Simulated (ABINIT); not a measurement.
# Electron bands of HCl

HCl in the orthorhombic space group Imm2, with a = 4.251 Å, b = 5.748 Å and c = 4.344 Å. These bands were computed with LDA in ABINIT (a plane-wave cutoff of 844 eV). Dots are the computed points. Zero is the top of the valence band.

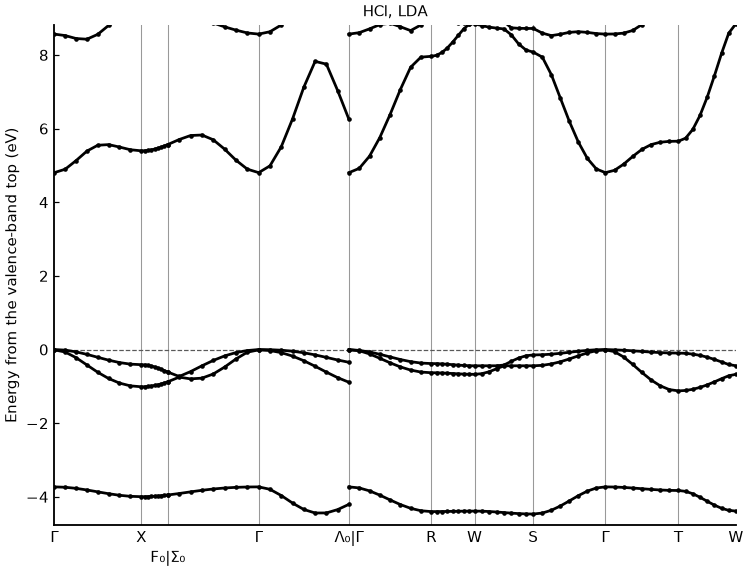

**Where on the path is the highest filled state?** At Γ.

**Where does the lowest empty state lie?** At Γ.

**Is the gap on this path direct, and how large is it?** Direct, 4.80 eV.

Gaps from LDA tend to fall short of measured ones, often by a third or more. The run says nothing on whether this crystal structure is the stable one.

Wall times in the study that this comes from, which may hold more runs than are used here (ABINIT, LDA, HCl, 2 atoms, cutoff 31 Ha), all on 8 MPI ranks of Arm Neoverse N1, shared host:

| run | k-mesh | wall time |
| --- | --- | --- |
| SCF | 6×6×6 | 12 s |
| bands | – | 12 s |

Each time is that of one step. Some steps read the files of earlier runs, which need not all be listed here.
